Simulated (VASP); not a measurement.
Hg: single-point calculation

- system: Hg (slab, 4 atoms in the cell)
- method: Kohn-Sham DFT of a periodic cell, PBE, VASP PAW PBE potentials, recommended, no spin polarisation (VASP 6.6.1)

The structure derives from a Materials Project entry. It belongs to a series of runs on one base structure; here: scf = ALGO=All IMIX=4 AMIX=0.4 BMIX=1.0 MAXMIX=-45 NELMDL=-5 EDIFF=1e-06 NELM=60 empty=6; the (0 0 1) slab of Hg, cut from the database cell, not relaxed.

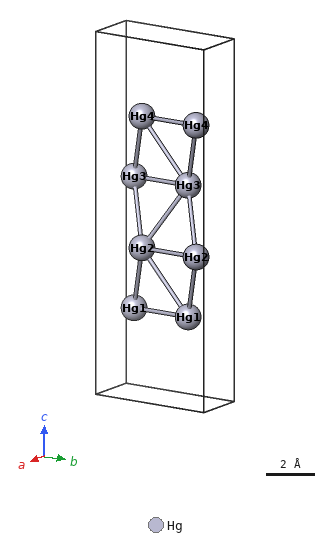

Figure 1. The input geometry (ball-and-stick view of the 1 × 2 repeat of the cell, with the vacuum cut short, seen slightly off an axis; atoms are numbered from 1 in the order of the input). Near neighbours in the crystal (not all of them lie inside the picture): Hg has 9 Hg at 3.52 to 3.61 Å; Hg has 12 Hg at 3.46 to 3.61 Å.

INCAR:
```
ALGO     = All            # electronic algorithm
AMIX     = 0.4          
BMIX     = 1.0          
DIPOL    = 0.5 0.5 0.500
EDIFF    = 1E-6           # SCF threshold, eV
ENCUT    = 520            # plane-wave cutoff, eV
GGA      = PE             # functional
IDIPOL   = 3            
IMIX     = 4            
ISIF     = 2              # what is computed and relaxed
ISMEAR   = 0              # smearing method
LASPH    = T              # aspherical terms in the spheres
LCHARG   = F              # write CHGCAR
LDIPOL   = T            
LREAL    = F              # projectors in reciprocal space
LWAVE    = F              # write WAVECAR
MAXMIX   = -45          
NBANDS   = 30             # bands
NELM     = 60             # most SCF steps
NELMDL   = -5           
PREC     = Accurate       # precision mode
SIGMA    = 0.05           # smearing width, eV
```

KPOINTS:
```
k-points
0
Gamma
  6 6 1
```

POSCAR:
```
Hg
1.0
    3.6057960290      0.0000000000      0.0000000000
    1.7995193020      3.1246592269      0.0000000000
    0.0000000000      0.0000000000     23.4440744872
Hg
4
Direct
    0.3343437984      0.3343437984      0.3199102615
    0.6692523297      0.6692523297      0.4410345604
    0.3337790654      0.3337790654      0.5589654396
    0.6686875968      0.6686875968      0.6800897385
```

Machine: 1 thread of Intel Xeon @ 2.50GHz (Skylake/Cascade Lake), 64 GiB of memory available, shared host.

Command:
```bash
cat potpaw_PBE.64/Hg/POTCAR > POTCAR
mpirun -np 1 vasp_std > vasp.out
```

OSZICAR:
```
N       E                     dE             d eps       ncg     rms           ort
DAV:   1     0.357075704504E+03    0.35708E+03   -0.21632E+04   390   0.136E+03
DAV:   2     0.192820705410E+02   -0.33779E+03   -0.31071E+03   390   0.324E+02
DAV:   3    -0.483355267419E+00   -0.19765E+02   -0.19501E+02   390   0.783E+01
DAV:   4    -0.681300015275E+00   -0.19794E+00   -0.19788E+00   390   0.783E+00
DAV:   5    -0.683343139407E+00   -0.20431E-02   -0.20420E-02   390   0.716E-01
SDA:   6    -0.618832648243E+00    0.64510E-01   -0.20420E-02   390   0.243E+00   0.000E+00
CGA:   7    -0.655259304211E+00   -0.36427E-01   -0.36456E-01   390   0.710E-02  -0.325E-03
CGA:   8    -0.656678581508E+00   -0.14193E-02   -0.14194E-02   390   0.284E-02  -0.198E-04
CGA:   9    -0.657541294341E+00   -0.86271E-03   -0.85872E-03   390   0.389E-03   0.356E-04
CGA:  10    -0.657685510297E+00   -0.14422E-03   -0.14327E-03   390   0.118E-03   0.592E-05
CGA:  11    -0.657723171869E+00   -0.37662E-04   -0.37661E-04   390   0.290E-04  -0.120E-07
CGA:  12    -0.657733552885E+00   -0.10381E-04   -0.10576E-04   390   0.658E-05  -0.146E-05
CGA:  13    -0.657735076186E+00   -0.15233E-05   -0.15230E-05   390   0.184E-05  -0.488E-06
CGA:  14    -0.657735462131E+00   -0.38594E-06   -0.38257E-06   390   0.256E-06  -0.169E-06
   1 F= -.65773546E+00 E0= -.65773546E+00  d E =-.379163E-11
```

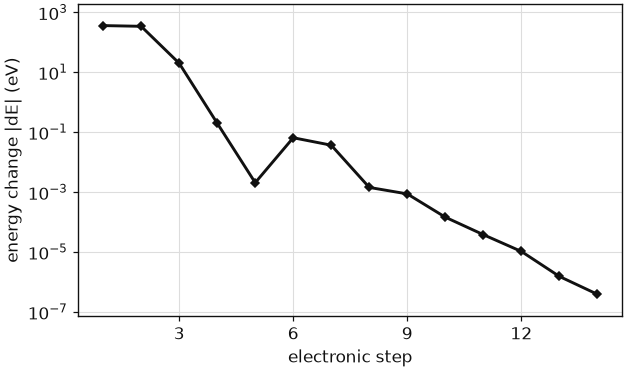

Figure 2. Convergence of the self-consistent field: energy change |dE| against the electronic step. It takes 14 electronic steps. The density is held fixed in the first few steps, and dE rises again when its update begins.

Parts of OUTCAR:
```
AMIX = 0.4
   EDIFF = 1E-6
   ENCUT = 520
   GGA = PE
   IMIX = 4
   ISIF = 2
   ISMEAR = 0
   LASPH = T
   LREAL = F
   NELM = 60
   NELMDL = -5
   PREC = Accurate

 Found     13 irreducible k-points:

 Following reciprocal coordinates:
            Coordinates               Weight
  0.000000  0.000000  0.000000      1.000000
  0.166667 -0.000000  0.000000      4.000000
  0.333333 -0.000000  0.000000      4.000000
  0.500000 -0.000000  0.000000      2.000000
  0.166667  0.166667  0.000000      2.000000
  0.333333  0.166667  0.000000      4.000000
   k-points           NKPTS =     13   k-points in BZ     NKDIM =     13   number of bands    NBANDS=     30
   number of dos      NEDOS =    301   number of ions     NIONS =      4
   total plane-waves  NPLWV = 141120
   dimension x,y,z NGX =    28 NGY =   28 NGZ =  180
   dimension x,y,z NGXF=    56 NGYF=   56 NGZF=  360
   ions per type =               4
   NGX,Y,Z   is equivalent  to a cutoff of  12.91, 12.91, 12.76 a.u.
   NGXF,Y,Z  is equivalent  to a cutoff of  25.82, 25.82, 25.53 a.u.
 SYSTEM =  unknown system
   PREC   = accura    normal or accurate (medium, high low for compatibility)
   ISTART =      0    job   : 0-new  1-cont  2-samecut
   ICHARG =      2    charge: 1-file 2-atom 10-const
   ISPIN  =      1    spin polarized calculation?
   LNONCOLLINEAR =      F non collinear calculations
   LSORBIT =      F    spin-orbit coupling
   LASPH  =      T    aspherical Exc in radial PAW
   ENCUT  =  520.0 eV  38.22 Ry    6.18 a.u.   6.70  6.70 43.59*2*pi/ulx,y,z
   NELM   =     60;   NELMIN=  2; NELMDL= -5     # of ELM steps
   EDIFF  = 0.1E-05   stopping-criterion for ELM
   LREAL  =      F    real-space projection
   EDIFFG = 0.1E-04   stopping-criterion for IOM
   NSW    =      0    number of steps for IOM
   IBRION =     -1    ionic relax: 0-MD 1-quasi-New 2-CG
   NFREE  =      0    steps in history (QN), initial steepest desc. (CG)
   ISIF   =      2    stress and relaxation
   ISYM   =      2    0-nonsym 1-usesym 2-fastsym
   POTIM  = 0.5000    time-step for ionic-motion
   TEBEG  =    0.0;   TEEND  =   0.0 temperature during run
   PSTRESS=    0.0 pullay stress
   NELECT =      48.0000    total number of electrons
   NUPDOWN=      -1.0000    fix difference up-down
   EMIN   =  10.00;   EMAX   =-10.00  energy-range for DOS
   EFERMI =   0.00;   METHOD = LEGACY
   ISMEAR =     0;   SIGMA  =   0.05  broadening in eV -4-tet -1-fermi 0-gaus
   EFERMI_NEDOS =   21; number of points for ismear=-14 and -15
   IALGO  =     58    algorithm
   IMIX   =      4    mixing-type and parameters
     AMIX     =   0.40;   BMIX     =  1.00
     AMIX_MAG =   1.60;   BMIX_MAG =  1.00
  volume/ion in A,a.u.               =      66.04       445.63
  Fermi-wavevector in a.u.,A,eV,Ry     =   0.927277  1.752300 11.698876  0.859843
  Thomas-Fermi vector in A             =   2.053330
   LORBIT       =      0    0 simple, 1 ext, 2 COOP (PROOUT), +10 PAW based schemes
   GGA     = PE    functional components
   LHFCALC =     F    Hartree Fock is set to
   AEXX    =    0.0000 exact exchange contribution
   IVDW    =     0    specifies the selected vdW correction
   LEPSILON=     F    determine dielectric tensor
   LRPA    =     F    only Hartree local field effects (RPA)
 non-spin polarized calculation
 Gauss-broadening in eV      SIGMA  =   0.05
  energy-cutoff  :      520.00
  volume of cell :      264.14
 maximum number of plane-waves:      7142
   NGX = 13   NGY = 13   NGZ = 87

 dipolmoment           0.000000      0.000000     -0.000000 electrons x Angstroem

 number of electron      48.0000003 magnetization

 dipolmoment           0.000000      0.000000      0.000000 electrons x Angstroem

 Free energy of the ion-electron system (eV)
  ---------------------------------------------------
  ext. energy  EPLUGINS =         0.00000000
  ---------------------------------------------------
  free energy    TOTEN  =        -0.65773546 eV

  energy without entropy =       -0.65773546  energy(sigma->0) =       -0.65773546

 E-fermi :  -2.5987     XC(G=0):  -4.9504     alpha+bet : -2.3671

 val. band max:       -2.8254241151   @ k =   0.5000   0.3333   0.0000
 cond. band min:      -1.5870152584   @ k =   0.5000  -0.0000   0.0000
 fundamental gap:      1.2384088567
 Fermi energy:        -2.5986633938

 k-point     1 :       0.0000    0.0000    0.0000
  band No.  band energies     occupation
      1      -8.5686      2.00000
      2      -8.4781      2.00000
      3      -8.2864      2.00000
      4      -8.1762      2.00000
      5      -8.0905      2.00000
      6      -8.0870      2.00000
      7      -8.0736      2.00000
      8      -8.0709      2.00000
      9      -8.0145      2.00000
     10      -7.9322      2.00000
     11      -7.9283      2.00000
     12      -7.9164      2.00000
     13      -7.9134      2.00000
     14      -7.8038      2.00000
     15      -7.7964      2.00000
     16      -7.6388      2.00000
     17      -7.6353      2.00000
     18      -7.5452      2.00000
     19      -7.5199      2.00000
     20      -7.5198      2.00000
     21      -7.4876      2.00000
     22      -7.4818      2.00000
     23      -6.3249      2.00000
     24      -4.6439      2.00000
     25      -1.5099      0.00000
     26       0.4723      0.00000
     27       1.9985      0.00000
     28       2.9134      0.00000
     29       3.0491      0.00000
     30       4.9555      0.00000

 k-point     2 :       0.1667   -0.0000    0.0000
  band No.  band energies     occupation
      1      -8.3634      2.00000
      2      -8.2666      2.00000
      3      -8.2016      2.00000
      4      -8.1369      2.00000
      5      -8.0863      2.00000
      6      -8.0396      2.00000
      7      -8.0081      2.00000
      8      -7.9886      2.00000
      9      -7.9772      2.00000
     10      -7.9586      2.00000
     11      -7.8716      2.00000
     12      -7.8427      2.00000
     13      -7.8181      2.00000
     14      -7.8006      2.00000
     15      -7.7701      2.00000
     16      -7.7383      2.00000
     17      -7.6448      2.00000
     18      -7.6436      2.00000
     19      -7.5890      2.00000
     20      -7.5236      2.00000
     21      -7.4676      2.00000
     22      -7.0257      2.00000
     23      -5.8736      2.00000
     24      -4.2968      2.00000
     25      -0.9031      0.00000
     26       0.8667      0.00000
     27       2.3858      0.00000
     28       3.3056      0.00000
     29       3.4020      0.00000
     30       4.5810      0.00000

 k-point     3 :       0.3333   -0.0000    0.0000
  band No.  band energies     occupation
      1      -8.4253      2.00000
      2      -8.3767      2.00000
      3      -8.3450      2.00000
      4      -8.2195      2.00000
      5      -8.1536      2.00000
      6      -8.0857      2.00000
      7      -8.0440      2.00000
      8      -8.0167      2.00000
      9      -7.9017      2.00000
     10      -7.8339      2.00000
     11      -7.7807      2.00000
     12      -7.6819      2.00000
     13      -7.6606      2.00000
     14      -7.6160      2.00000
     15      -7.5926      2.00000
     16      -7.5475      2.00000
     17      -7.5262      2.00000
     18      -7.5204      2.00000
     19      -7.4956      2.00000
     20      -7.4329      2.00000
     21      -6.3624      2.00000
     22      -5.6098      2.00000
     23      -4.5519      2.00000
     24      -3.2733      2.00000
     25       0.1615      0.00000
     26       0.4377      0.00000
     27       1.0468      0.00000
     28       1.7832      0.00000
     29       2.5400      0.00000
     30       3.1411      0.00000

 k-point     4 :       0.5000   -0.0000    0.0000
  band No.  band energies     occupation
      1      -8.4902      2.00000
      2      -8.4538      2.00000
      3      -8.4510      2.00000
      4      -8.2904      2.00000
      5      -8.1963      2.00000
      6      -8.1902      2.00000
      7      -8.0802      2.00000
      8      -8.0738      2.00000
      9      -7.9175      2.00000
     10      -7.8278      2.00000
     11      -7.7282      2.00000
     12      -7.6144      2.00000
     13      -7.5636      2.00000
     14      -7.4990      2.00000
     15      -7.4849      2.00000
     16      -7.4777      2.00000
     17      -7.4537      2.00000
     18      -7.4407      2.00000
     19      -7.3641      2.00000
     20      -7.3607      2.00000
     21      -4.3559      2.00000
     22      -3.7542      2.00000
     23      -3.5445      2.00000
     24      -3.2249      2.00000
     25      -1.5870      0.00000
     26      -1.1007      0.00000
     27      -0.5137      0.00000
     28       0.4029      0.00000
     29       2.3837      0.00000
     30       3.6338      0.00000

 k-point     5 :       0.1667    0.1667    0.0000
  band No.  band energies     occupation
      1      -8.3636      2.00000
      2      -8.2682      2.00000
      3      -8.1983      2.00000
      4      -8.1351      2.00000
      5      -8.0841      2.00000
      6      -8.0366      2.00000
      7      -8.0117      2.00000
      8      -7.9861      2.00000
      9      -7.9788      2.00000
     10      -7.9555      2.00000
     11      -7.8739      2.00000
     12      -7.8435      2.00000
     13      -7.8173      2.00000
     14      -7.8023      2.00000
     15      -7.7698      2.00000
     16      -7.7407      2.00000
     17      -7.6472      2.00000
     18      -7.6437      2.00000
     19      -7.5888      2.00000
     20      -7.5240      2.00000
     21      -7.4644      2.00000
     22      -7.0260      2.00000
     23      -5.8740      2.00000
     24      -4.2960      2.00000
     25      -0.9029      0.00000
     26       0.8693      0.00000
     27       2.3875      0.00000
     28       3.3078      0.00000
     29       3.4047      0.00000
     30       4.6039      0.00000

 k-point     6 :       0.3333    0.1667    0.0000
  band No.  band energies     occupation
      1      -8.3011      2.00000
      2      -8.2552      2.00000
      3      -8.2229      2.00000
      4      -8.1646      2.00000
      5      -8.1047      2.00000
      6      -8.0527      2.00000
      7      -7.9822      2.00000
      8      -7.9327      2.00000
      9      -7.9193      2.00000
     10      -7.8986      2.00000
     11      -7.8474      2.00000
     12      -7.8451      2.00000
     13      -7.8114      2.00000
     14      -7.8003      2.00000
     15      -7.6561      2.00000
     16      -7.6090      2.00000
     17      -7.5914      2.00000
     18      -7.5249      2.00000
     19      -7.5032      2.00000
     20      -7.4750      2.00000
     21      -6.8134      2.00000
     22      -6.0769      2.00000
     23      -4.9886      2.00000
     24      -3.5943      2.00000
     25       0.1732      0.00000
     26       1.2616      0.00000
     27       2.3423      0.00000
     28       2.7037      0.00000
     29       3.0423      0.00000
     30       3.1864      0.00000

 [... further k-points ...]

------------------------ aborting loop because EDIFF is reached ----------------------------------------

 vacuum level on the upper side and lower side of the slab       (xc-potential included)        -0.037        -0.037

  FORCE on cell =-STRESS in cart. coord.  units (eV):
  Direction    XX          YY          ZZ          XY          YZ          ZX
  --------------------------------------------------------------------------------------
  -------------------------------------------------------------------------------------
  Total       -0.0140713     -0.0127638     -0.0484907     -0.0011351      0.0001111      0.0001921
  in kB       -0.0853506     -0.0774202     -0.2941252     -0.0068851      0.0006739      0.0011654
  external PRESSURE =      -0.1522987 kB  Pullay stress =       0.0000000 kB

 VOLUME and BASIS-vectors are now :
 -----------------------------------------------------------------------------
  energy-cutoff  :      520.00
  volume of cell :      264.14
      direct lattice vectors                 reciprocal lattice vectors
     3.605796029  0.000000000  0.000000000     0.277331272 -0.159717570  0.000000000
     1.799519302  3.124659227  0.000000000     0.000000000  0.320034899  0.000000000
     0.000000000  0.000000000 23.444074487     0.000000000  0.000000000  0.042654702

 POSITION                                       TOTAL-FORCE (eV/Angst)
 -----------------------------------------------------------------------------------
      1.80723      1.04471      7.50000         0.000410      0.000237      0.000582
      3.61752      2.09119     10.33965        -0.001432     -0.000828      0.006215
      1.80418      1.04295     13.10443         0.001432      0.000828     -0.006215
      3.61447      2.08942     15.94407        -0.000410     -0.000237     -0.000582
 -----------------------------------------------------------------------------------
    total drift:                               -0.000000     -0.000000      0.000002

  FREE ENERGIE OF THE ION-ELECTRON SYSTEM (eV)
  ---------------------------------------------------
  free  energy   TOTEN  =        -0.6577354621 eV

  energy  without entropy=       -0.6577354621  energy(sigma->0) =       -0.65773546

 vacuum level on the upper side and lower side of the slab         2.379         2.379
```

CONTCAR:
```
Hg
   1.00000000000000
     3.6057960290000000    0.0000000000000000    0.0000000000000000
     1.7995193020000000    3.1246592269000000    0.0000000000000000
     0.0000000000000000    0.0000000000000000   23.4440744872000018
  Hg
     4
Direct
     0.3343437983999991    0.3343437983999991    0.3199102614999987
     0.6692523297000008    0.6692523297000008    0.4410345603999986
     0.3337790654000017    0.3337790654000017    0.5589654396000014
     0.6686875967999981    0.6686875967999981    0.6800897385000013

  0.00000000E+00  0.00000000E+00  0.00000000E+00
  0.00000000E+00  0.00000000E+00  0.00000000E+00
  0.00000000E+00  0.00000000E+00  0.00000000E+00
  0.00000000E+00  0.00000000E+00  0.00000000E+00
```

Results in brief:

| quantity | value |
| --- | --- |
| outcome | converged |
| electrons treated | 48 |
| free energy | −0.6577 eV |
| Fermi energy | −2.599 eV |
| gap on the k-point mesh | 1.24 eV |
| largest force (length of the vector) | 0.006 eV/Å |
| wall time | 89 s |
| peak memory | 0.48 GiB |

Spin–orbit coupling is left out, which matters for Hg.
